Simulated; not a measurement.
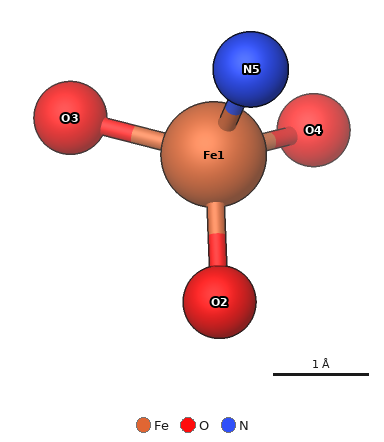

The input geometry (ball-and-stick view, seen at a tilt; atoms are numbered from 1 in the order of the input). Sticks mark near contacts. Bond lengths as drawn: Fe–N 1.54 Å and Fe–O 1.63 Å.

## FeNO3 (charge −1): single-point calculation

FeNO3, charge −1, computed with RKS PBEsol/def2-mTZVP.

The geometry comes from this level: B3LYP-D4/def2-SVPD.

**The program's output**
```
Functional definition: PBEsol
  name "PBEsol"
  cite "Perdew et al., Phys. Rev. Lett. 100, 136406 (2008) doi:10.1103/PhysRevLett.100.136406"
  cite "Perdew, Burke & Ernzerhof, Phys. Rev. Lett. 77, 3865 (1996) doi:10.1103/PhysRevLett.77.3865"
  parent pbesol
  exchange = pbesol_x
  correlation = pbesol_c
954 factors; their error is unknown
mean field evaluation 1: about -41847.4203 eV, gradient 2.8e2 eV
mean field evaluation 2: about -41043.3302 eV, gradient 8.7e2 eV
mean field evaluation 4: about -41624.0905 eV, gradient 4.2e2 eV
mean field evaluation 8: about -41950.4658 eV, gradient 1.3e1 eV
mean field evaluation 16: about -41938.1925 eV, gradient 8.2e1 eV
mean field evaluation 32: about -41950.6528 eV, gradient 4.8e0 eV
mean field evaluation 64: about -41946.2807 eV, gradient 1.8e0 eV
mean field -41950.89538343 eV, -1541.6669700029 hartree, gradient 7.8e-5 eV, S^2 0.000000; 8 other end points of the search recorded, 0 dependent functions left out
reference -41950.89542508 eV, -1541.6669715336 hartree; 29, 29 occupied and 95, 95 virtual orbitals, 954 factors
Total energy: -41950.89542508 eV, -1541.6669715336 hartree
```

The run was set up as follows.

**Input file**
```yaml
crystal:
  periodic: [false, false, false]
  atoms:
    - {symbol: Fe, position_ang: [-0.001894, -0.003274, -0.001367]}
    - {symbol: O, position_ang: [-0.003420, -0.042843, 1.624003]}
    - {symbol: O, position_ang: [1.523113, -0.013528, -0.564964]}
    - {symbol: O, position_ang: [-0.792140, 1.313665, -0.534826]}
    - {symbol: N, position_ang: [-0.725659, -1.254021, -0.522857]}
basis:
  gaussian: {orbitals: def2-mTZVP}
total_charge: -1
hamiltonian: {xc: {name: PBEsol}}
```

Run as:
```bash
dft run in.yaml --threads 4 --pin off --events-out ev --progress --plain --max-ram 3916MiB
```

**Key numbers**

- outcome: converged
- total energy: −41950.8954 eV
- SCF solution under orbital rotations: stable
- hardware: 4 threads of Arm Neoverse V2, 23 GiB of memory available, shared host
- wall time: 5 s (CPU time 19 s)
- peak memory: 0.41 GiB
